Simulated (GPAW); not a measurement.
# Electron bands of KF

KF, cubic, space group Pm3̄m (No. 221); a = 3.259 Å. The bands below were taken from an LDA calculation by GPAW (a plane-wave cutoff of 600 eV). Dots are the computed points. Zero is the top of the valence band.

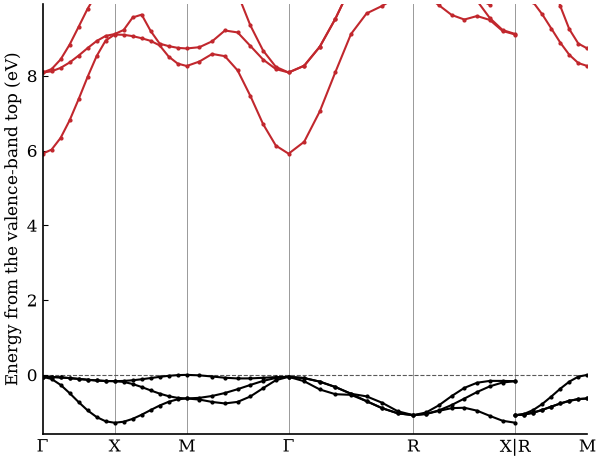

**Where on the path does the valence band peak?** At M.

**Where is the bottom of the conduction band?** At Γ.

**Is the gap on this path direct, and how large is it?** Indirect, 5.92 eV; the smallest vertical gap is 5.97 eV.

LDA as a rule gives too small a gap, so the measured one is probably larger. This is not the usual form of KF, which has the space group Fm3̄m.

Wall times in the study that this comes from, which may hold more runs than are used here (GPAW, LDA, KF, 2 atoms, cutoff 600 eV), all on 4 MPI ranks of Arm Neoverse V2, shared host:

| run | k-mesh | wall time |
| --- | --- | --- |
| SCF | 8×8×8 | 4 s |
| bands | – | 4.2 s |

Each time is that of one step. Some steps read the files of earlier runs, which need not all be listed here.
